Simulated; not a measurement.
## SnO2 (Cassiterite, P4_2/mnm): energy less the reference against volume, fitted and tested on a withheld row

System: SnO2 (Cassiterite, P4_2/mnm), 4 O and 2 Sn in the cell. From the study “SnO2 (Cassiterite, P4_2/mnm): zone-centre modes under pressure”.

Method: DFT LDA, scalar-relativistic, plane waves, PAW; PAW set soft_1. Settings shared by all rows: cutoff 420 eV. Spin-orbit coupling is left out, which can matter for the heavy elements here. The PAW files were made for PBE; the program adapts parts of them to the functional of the run, but their partial waves stay those of PBE, an approximation that was not tested in this session. Only the zone centre was solved, so an instability at another wavevector cannot show here.

Each row is one cell with its response, relaxed at fixed volume as far as symmetry leaves anything free; energies are extrapolated to zero smearing, and E0 is that at rest; the axis is the Cartesian z axis of the cell; imaginary frequencies occur in the series; shape and atoms are relaxed in each cell where symmetry leaves them free.

Computed values, one withheld:

```
volume (Å³/atom)  energy less the reference (meV/atom)
          10.657                                 93.00
          10.894                                 57.01
          11.131                                 30.73
          11.367                                 13.09
          11.604                                  3.14
          11.723                                     ?
          11.841                                  0.00
          12.078                                  2.90
          12.315                                 11.08
          12.552                                 23.91
```

Choose a law, fit it, and give the withheld energy less the reference (volume = 11.723 Å³/atom).

**Law.** Energy against volume follows the Birch–Murnaghan form, which is a polynomial in the Eulerian strain: third order, a cubic in t = (V/11.723)^(−2/3) − 1. In symbols, E = c0 + c1 t + c2 t² + c3 t³, with energy less the reference in meV/atom.

**Fit.** Least squares on 9 rows gives c0 = 0.78856, c1 = 231.671, c2 = 17288.8 and c3 = 9178.08.

```
volume (Å³/atom)           t  computed     fit  computed − fit
          10.657     0.06562     93.00  93.031          -0.031
          10.894    0.050109     57.01  56.962           0.048
          11.131    0.035149     30.73  30.690           0.040
          11.367    0.020772     13.09  13.142          -0.052
          11.604   0.0068251      3.14   3.178          -0.038
          11.841  -0.0066547      0.00   0.010          -0.010
          12.078   -0.019692      2.90   2.861           0.039
          12.315    -0.03231     11.08  11.042           0.038
          12.552    -0.04453     23.91  23.944          -0.034
```

The slope vanishes at t = -0.006736, so the minimum lies at V = 11.723 × (1 + t)^(−3/2) = 11.84 Å³/atom. There B = V d²E/dV² = (4/9)(1 + t)² (d²E/dt²) / V = 203 GPa.

**Prediction.** At volume = 11.723 Å³/atom, t = 0, so the law predicts 0.789 meV/atom. The computed value is 0.77 meV/atom, 0.019 below the prediction. The row lies between fitted rows, so this is an interpolation. The miss is smaller than the rms residual of the fit, 0.038.

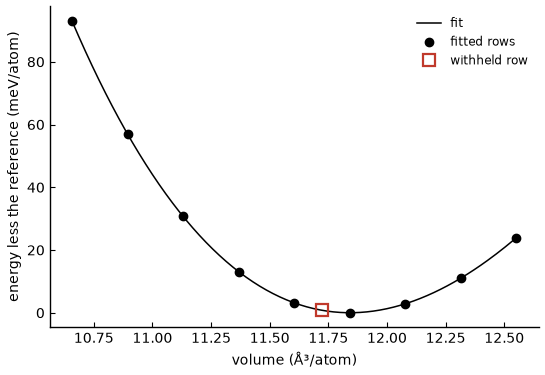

The rows, the fitted law and the withheld row.

Measured cost of this study's runs, whether or not they are used above (LDA, SnO2, 6 atoms, cutoff 420 eV), all on 8 threads of Arm Neoverse V1, shared host:

| run | k-mesh | runs | wall time |
| --- | --- | --- | --- |
| cell relaxation | 6×6×8 | 1 | 6.8 s |
| cell relaxation | 12×12×12 | 10 | 7.8 to 27 s each |
| DFPT phonons and Raman tensors | 12×12×12 | 1 | 9.1 min |
| DFPT phonons | 12×12×12 | 9 | 3.8 to 4.5 min each |

[Logs are printed without paths, hosts, clocks, repeated set-up lines and the standing remarks that a program may print on its own settings, such as how far it seeks lower states.]

[Hosts, paths, dates, database ids (printed as entryN), source tags and the programs' standing remarks are cut or masked in the printed files.]
